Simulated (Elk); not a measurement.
**Collinear magnetic orders of Fe2B with Elk**

Does Fe2B prefer parallel or opposed moments, or none?

Main program and level: Elk 11.2.3 (patched build); PBE; all-electron APW+lo, Dirac cores, scalar-relativistic bands.

**Measured values to reproduce.**

“Structural transformation and magnetic properties of (Fe0.7Co0.3)2B alloys doped with 5d elements: A combined first-principles and experimental study” (2021, arxiv:2104.13724) quotes from earlier work for Fe2B, tetragonal CuAl2-type (quoted from earlier experiment): moment (total moment per 3d atom) about 1.9 μB [rounded literature value quoted in introduction; per 3d atom, temperature not stated].

The database entry behind the starting cell differs from later determinations by our own check (0.1 to 0.3 % short, probably kX units), so it need not match the best structure at ambient conditions.

**1. The structure**

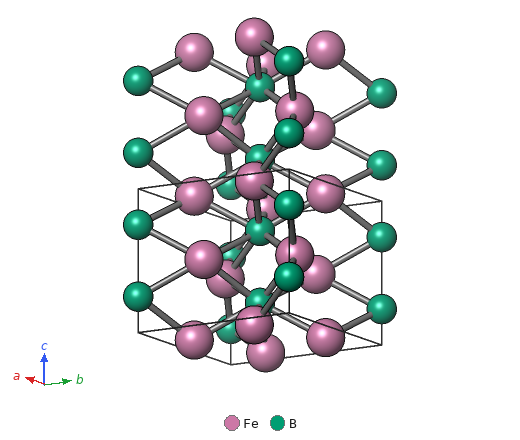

The cell as given, from a free direction (iron pink, boron teal). 1×1×2 cells are drawn. This picture shows the conventional cell, with its axes. Some periodic images of atoms are drawn too.

**2. Order 1, typed as ferro ++++**

Parallel moments need no larger cell; this start tests for a ferromagnetic state only.

The last three numbers of an atom's line are a seed field in its sphere. It points against the wanted moment and shrinks by the factor reducebf each loop.

File elk.in:

```
tasks
  0

xctype
  20

rgkmax
  7.0

nempty
  8

swidth
  0.003675

reducebf
  0.5

epsengy
  1e-05

maxscl
  100

lmaxi
  3

spinpol
  .true.

sppath
  './'

avec
  -4.81785675473 4.81785675473 4.00621938421
  4.81785675473 -4.81785675473 4.00621938421
  4.81785675473 4.81785675473 -4.00621938421

atoms
  2
  'Fe.in'
  4
  0.1670000000 0.6670000000 0.8340000000   0.000000 0.000000 -0.140000
  0.3330000000 0.1670000000 0.5000000000   0.000000 0.000000 -0.140000
  0.8330000000 0.3330000000 0.1660000000   0.000000 0.000000 -0.140000
  0.6670000000 0.8330000000 0.5000000000   0.000000 0.000000 -0.140000
  'B.in'
  2
  0.7500000000 0.7500000000 0.0000000000   0.000000 0.000000 0.000000
  0.2500000000 0.2500000000 0.0000000000   0.000000 0.000000 0.000000

ngridk
  12 12 12
```

Started as:

```
> OMP_NUM_THREADS=4 elk
```

Numbers of over 12 decimals in the logs are rounded to 6 here.

What it wrote:

```text
Warning(init1): few empty states an atom for a second variation :    8.000000000
 they are its basis, with spin, DFT+U, afieldc (12 by default), in Hartree-Fock and RDMFT; 30 and more for pressures

--- INFO.OUT ---
┌─────────────────────────┐
│ Elk code version 11.2.3 │
└─────────────────────────┘

All units are atomic (Hartree, Bohr, etc.)

┌─────────────────────────────────────────────────┐
│ Ground-state run starting from atomic densities │
└─────────────────────────────────────────────────┘

Lattice vectors :
  -4.817856755       4.817856755       4.006219384
   4.817856755      -4.817856755       4.006219384
   4.817856755       4.817856755      -4.006219384

Reciprocal lattice vectors :
 -0.1360583692E-16  0.6520726567      0.7841788860
  0.6520726567     -0.1360583692E-16  0.7841788860
  0.6520726567      0.6520726567     -0.1828516724E-16

Unit cell volume      :    371.9653504
Brillouin zone volume :   0.6668637635

Muffin-tin inner radius fraction :   0.1000000000E-01

Nuclei treated as point charges

Species : 1 (Fe)
 parameters loaded from : Fe.in
 name : iron
 nuclear charge    :   -26.00000000
 electronic charge :    26.00000000
 atomic mass :    101799.2075
 muffin-tin radius :    2.250701774
 number of radial points in muffin-tin :    993
 inner part over the whole radius :   0.9928767317E-02
 number on inner part of muffin-tin    :    699
 approximate nuclear radius :   0.7160107270E-04
 number of mesh points to nuclear radius :    333
 atomic positions (lattice), magnetic fields (Cartesian) :
  1 :  -0.33300000  0.16700000 -0.16600000    0.00000000  0.00000000 -0.14000000
  2 :  -0.16700000 -0.33300000  0.50000000    0.00000000  0.00000000 -0.14000000
  3 :   0.33300000 -0.16700000  0.16600000    0.00000000  0.00000000 -0.14000000
  4 :   0.16700000  0.33300000  0.50000000    0.00000000  0.00000000 -0.14000000

Species : 2 (B)
 parameters loaded from : B.in
 name : boron
 nuclear charge    :   -5.000000000
 electronic charge :    5.000000000
 atomic mass :    19707.24742
 muffin-tin radius :    1.800000000
 number of radial points in muffin-tin :    593
 inner part over the whole radius :   0.9957276294E-02
 number on inner part of muffin-tin    :    405
 approximate nuclear radius :   0.4534157419E-04
 number of mesh points to nuclear radius :    161
 atomic positions (lattice), magnetic fields (Cartesian) :
  1 :   0.25000000  0.25000000  0.00000000    0.00000000  0.00000000  0.00000000
  2 :  -0.25000000 -0.25000000  0.00000000    0.00000000  0.00000000  0.00000000

Total number of atoms per unit cell :    6
Total muffin-tin volume :    239.8884380
 ratio of muffin-tin to unit cell volume :   0.6449214631

Spin treatment :
 spin-polarised
 global magnetic field (Cartesian) :    0.000000000       0.000000000       0.000000000
 collinear magnetisation in z-direction

Number of Bravais lattice symmetries :   16
Number of crystal symmetries         :   16
Crystal has inversion symmetry
Real symmetric eigensolver will be used

k-point grid :     12    12    12
k-point offset :    0.000000000       0.000000000       0.000000000
k-point set is reduced with full crystal symmetry group
Total number of k-points :      163

Muffin-tin radius times maximum |G+k| :    7.000000000
 using average radius
Maximum |G+k| for APW functions       :    3.332590881
Maximum (1/2)|G+k|²                   :    5.553080991
Maximum |G| for potential and density :    12.00000000
Constant for pseudocharge density :    7
 order of it for each species :   14  14
 order of it for pair densities of each species (exact exchange by exxq0 0: 14) :   11   5
Radial integration step length :    1

G-vector grid sizes :     32    32    32
Number of G-vectors :    10871

Maximum angular momentum used for
 APW functions            :    8
 outer part of muffin-tin :    6
 inner part of muffin-tin :    3

Total nuclear charge    :   -114.0000000
Total core charge       :    44.00000000
Total valence charge    :    70.00000000
Total excess charge     :    0.000000000
Total electronic charge :    114.0000000

Effective Wigner radius, rₛ :   0.9201027777

Number of empty states         :     48
Total number of valence states :    168
Total number of core states    :     44

Third-order local-orbitals added for an l without core states : T
Total number of local-orbitals :    106

Exchange-correlation functional :     20     0     0
 Perdew-Burke-Ernzerhof, Phys. Rev. Lett. 77, 3865 (1996)
 gradient requirement :    1
 generalised gradient approximation (GGA)

Smearing type :    3
 Fermi-Dirac
Smearing width :   0.3675000000E-02
Effective electronic temperature (K) :    1160.473216

Mixing type :    3
 Broyden mixing, J. Phys. A: Math. Gen. 17, L317 (1984)

Kohn-Sham potential initialised from atomic data

┌──────────────────────────────┐
│ Self-consistent loop started │
└──────────────────────────────┘

┌─────────────────┐
│ Loop number : 1 │
└─────────────────┘

Energies :
 Fermi                       :     0.293847
 sum of occupied eigenvalues :     -2972.5891064130
 electron kinetic            :      5196.6118953892
 core electron kinetic       :      4642.4830827676
 Coulomb                     :     -10107.355784628
 Coulomb potential           :     -7881.5486973919
 nuclear-nuclear             :     -915.47154428975
 electron-nuclear            :     -10536.203007031
 Hartree                     :      1344.3187666929
 Madelung                    :     -6166.5814359324
 xc potential                :     -287.18136965963
 xc effective B-field        :    -0.420674
 external B-field            :      0.000000
 exchange                    :     -225.65936106899
 correlation                 :     -5.231345
 electron entropic           :    -0.50216518628228E-02
 total energy                :     -5141.6396170020
 (external B-field energy excluded from total)

Density of states at Fermi energy :    112.7018187
 (states/Hartree/unit cell)

Estimated indirect band gap :   0.1416144216E-03
 from k-point 131 to k-point 132
Estimated direct band gap   :   0.9483899584E-03
 at k-point 14

Charges :
 core                        :    44.00000000
 valence                     :    70.00000000
 interstitial                :    6.755411643
 muffin-tins (core leakage)
  species : 1 (Fe)
   atom 1                    :    24.65808359     ( -0.2221172384E-06)
   atom 2                    :    24.65808359     ( -0.2221172384E-06)
   atom 3                    :    24.65808359     ( -0.2221172384E-06)
   atom 4                    :    24.65808359     ( -0.2221172384E-06)
  species : 2 (B)
   atom 1                    :    4.306126989     (  0.6907579947E-04)
[...]
atom 2                    :  -0.1063950759
 total in muffin-tins        :    8.842208429
 total moment                :    8.755742712

┌─────────────────┐
│ Loop number : 2 │
└─────────────────┘

Energies :
 Fermi                       :     0.293507
 sum of occupied eigenvalues :     -2972.6866110314
 electron kinetic            :      5189.3578580214
 core electron kinetic       :      4638.4107668262
 Coulomb                     :     -10107.908611954
 Coulomb potential           :     -7881.1671043324
 nuclear-nuclear             :     -915.47154428975
 electron-nuclear            :     -10537.697467404
 Hartree                     :      1345.2603997394
 Madelung                    :     -6167.3250597880
 xc potential                :     -280.44502472626
 xc effective B-field        :    -0.420818
 external B-field            :      0.000000
 exchange                    :     -225.71075501482
 correlation                 :     -5.231585
 electron entropic           :    -0.50103038656231E-02
 total energy                :     -5149.4981042323
 (external B-field energy excluded from total)

Density of states at Fermi energy :    112.5015864
 (states/Hartree/unit cell)

Estimated indirect band gap :   0.1267339440E-03
 from k-point 132 to k-point 89
Estimated direct band gap   :   0.9158767947E-03
 at k-point 14

Charges :
 core                        :    44.00000000
 valence                     :    70.00000000
 interstitial                :    6.737638129
 muffin-tins (core leakage)
  species : 1 (Fe)
   atom 1                    :    24.66897924     ( -0.2221172579E-06)
   atom 2                    :    24.66897924     ( -0.2221172579E-06)
   atom 3                    :    24.66897924     ( -0.2221172579E-06)
   atom 4                    :    24.66897924     ( -0.2221172579E-06)
  species : 2 (B)
   atom 1                    :    4.293222463     (  0.6911455399E-04)
   atom 2                    :    4.293222463     (  0.6911455399E-04)
 total in muffin-tins        :    107.2623619
 total calculated charge     :    113.9992720
 total charge                :    114.0000000
 error                       :   0.7279903147E-03

Moments :
 interstitial                :  -0.8840857526E-01
 muffin-tins
  species : 1 (Fe)
   atom 1                    :    2.263758718
   atom 2                    :    2.263758718
   atom 3                    :    2.263758718
   atom 4                    :    2.263758718
  species : 2 (B)
   atom 1                    :  -0.1066029211
   atom 2                    :  -0.1066029211
 total in muffin-tins        :    8.841829030
 total moment                :    8.753420455

RMS change in Kohn-Sham potential (target) :    5.941866542     (  0.1000000000E-05)
Absolute change in total energy (target)   :    7.858487230     (  0.1000000000E-04)

[... loops 3 to 20 left out ...]

┌──────────────────┐
│ Loop number : 21 │
└──────────────────┘

Energies :
 Fermi                       :     0.380682
 sum of occupied eigenvalues :     -2963.3572120706
 electron kinetic            :      5209.6237375625
 core electron kinetic       :      4642.3701397882
 Coulomb                     :     -10118.619523130
 Coulomb potential           :     -7871.9657770435
 nuclear-nuclear             :     -915.47154428975
 electron-nuclear            :     -10568.543183703
 Hartree                     :      1365.3952048621
 Madelung                    :     -6182.6366346086
 xc potential                :     -300.69568305537
 xc effective B-field        :    -0.319492
 external B-field            :      0.000000
 exchange                    :     -226.73652969879
 correlation                 :     -5.241951
 electron entropic           :    -0.56580331358591E-02
 total energy                :     -5140.9799247911
 (external B-field energy excluded from total)

Density of states at Fermi energy :    126.0192119
 (states/Hartree/unit cell)

Estimated indirect band gap :   0.5130547905E-04
 from k-point 160 to k-point 14
Estimated direct band gap   :   0.8901448216E-03
 at k-point 80

Charges :
 core                        :    44.00000000
 valence                     :    70.00000000
 interstitial                :    6.332391436
 muffin-tins (core leakage)
  species : 1 (Fe)
   atom 1                    :    24.91849233     ( -0.2221171975E-06)
   atom 2                    :    24.91849233     ( -0.2221171975E-06)
   atom 3                    :    24.91849233     ( -0.2221171975E-06)
   atom 4                    :    24.91849233     ( -0.2221171975E-06)
  species : 2 (B)
   atom 1                    :    3.996819615     (  0.6853447715E-04)
   atom 2                    :    3.996819615     (  0.6853447715E-04)
 total in muffin-tins        :    107.6676086
 total calculated charge     :    113.9992293
 total charge                :    114.0000000
 error                       :   0.7706917587E-03

Moments :
 interstitial                :  -0.1456219799
 muffin-tins
  species : 1 (Fe)
   atom 1                    :    1.957101663
   atom 2                    :    1.957101663
   atom 3                    :    1.957101663
   atom 4                    :    1.957101663
  species : 2 (B)
   atom 1                    :  -0.1187652414
   atom 2                    :  -0.1187652414
 total in muffin-tins        :    7.590876169
 total moment                :    7.445254189

RMS change in Kohn-Sham potential (target) :   0.7798697164E-06 (  0.1000000000E-05)
Absolute change in total energy (target)   :   0.2121054422E-05 (  0.1000000000E-04)

Convergence targets achieved

┌──────────────────┐
│ Loop number : 22 │
└──────────────────┘

Energies :
 Fermi                       :     0.380681
 sum of occupied eigenvalues :     -2963.3572263613
 electron kinetic            :      5209.6237394745
 core electron kinetic       :      4642.3701287198
 Coulomb                     :     -10118.619541859
 Coulomb potential           :     -7871.9657637715
 nuclear-nuclear             :     -915.47154428975
 electron-nuclear            :     -10568.543235368
 Hartree                     :      1365.3952377988
 Madelung                    :     -6182.6366599736
 xc potential                :     -300.69571300232
 xc effective B-field        :    -0.319489
 external B-field            :      0.000000
 exchange                    :     -226.73652983615
 correlation                 :     -5.241952
 electron entropic           :    -0.56580652367446E-02
 total energy                :     -5140.9799419399
 (external B-field energy excluded from total)

Density of states at Fermi energy :    126.0199314
 (states/Hartree/unit cell)

Estimated indirect band gap :   0.5130769659E-04
 from k-point 160 to k-point 14
Estimated direct band gap   :   0.8902202566E-03
 at k-point 80

Charges :
 core                        :    44.00000000
 valence                     :    70.00000000
 interstitial                :    6.332390518
 muffin-tins (core leakage)
  species : 1 (Fe)
   atom 1                    :    24.91849282     ( -0.2221171265E-06)
   atom 2                    :    24.91849282     ( -0.2221171265E-06)
   atom 3                    :    24.91849282     ( -0.2221171265E-06)
   atom 4                    :    24.91849282     ( -0.2221171265E-06)
  species : 2 (B)
   atom 1                    :    3.996819104     (  0.6853447347E-04)
   atom 2                    :    3.996819104     (  0.6853447347E-04)
 total in muffin-tins        :    107.6676095
 total calculated charge     :    113.9992293
 total charge                :    114.0000000
 error                       :   0.7706924381E-03

Moments :
 interstitial                :  -0.1456194057
 muffin-tins
  species : 1 (Fe)
   atom 1                    :    1.957093052
   atom 2                    :    1.957093052
   atom 3                    :    1.957093052
   atom 4                    :    1.957093052
  species : 2 (B)
   atom 1                    :  -0.1187642724
   atom 2                    :  -0.1187642724
 total in muffin-tins        :    7.590843664
 total moment                :    7.445224258

┌──────────────────────────────┐
│ Self-consistent loop stopped │
└──────────────────────────────┘

Wrote STATE.OUT
```

Wall time 20 min (4 threads of Arm Neoverse V2, shared host); peak memory 0.58 GiB; 79 min of CPU time.

Spin moment in the muffin-tin sphere by atom:

```tsv
atom	spin moment in the muffin-tin sphere (μB)
Fe1	1.96
Fe2	1.96
Fe3	1.96
Fe4	1.96
B5	-0.12
B6	-0.12
```

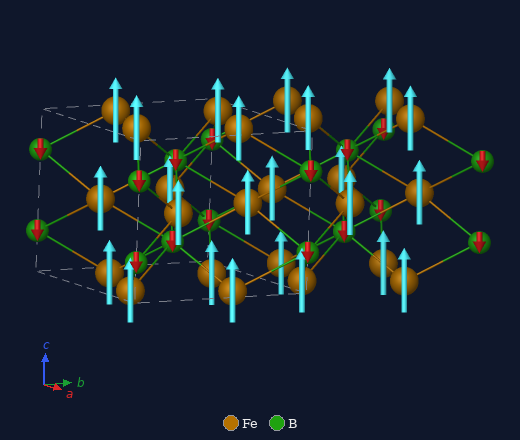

Spin moment in the muffin-tin sphere as arrows, the longest 1.96 μB. Up and down stand for the sign. Arrows give size and sign along the axis of quantisation, drawn up and down the page. Each arrow also spans its atom, so small moments look longer than they are. The two directions have two colours. 1×2×1 conventional cells are drawn. Some periodic images of atoms are drawn too.

Numbers from this step:

| Property | Result |
| --- | --- |
| density of states at the Fermi level | 4.631 states/eV/cell |
| moment between the spheres | -0.1456 μB |
| magnetization | 7.445 μB |
| final state | ferromagnetic |

After 22 cycles the largest moment stands at 1.96 μB.

(Part 1 of 2 ends here.)

[Logs and program files are shortened in this print: banners, set-up blocks, solver, clock and traceback lines can be left out without a mark of their own.]

[Logs are printed without paths, hosts, clocks, repeated set-up lines and the standing remarks that a program may print on its own settings, such as how far it seeks lower states.]

[Hosts, paths, dates, database ids (printed as entryN), source tags and the programs' standing remarks are cut or masked in the printed files.]

[Where a cell is said to come from a database of computed structures, the database is the Materials Project.]
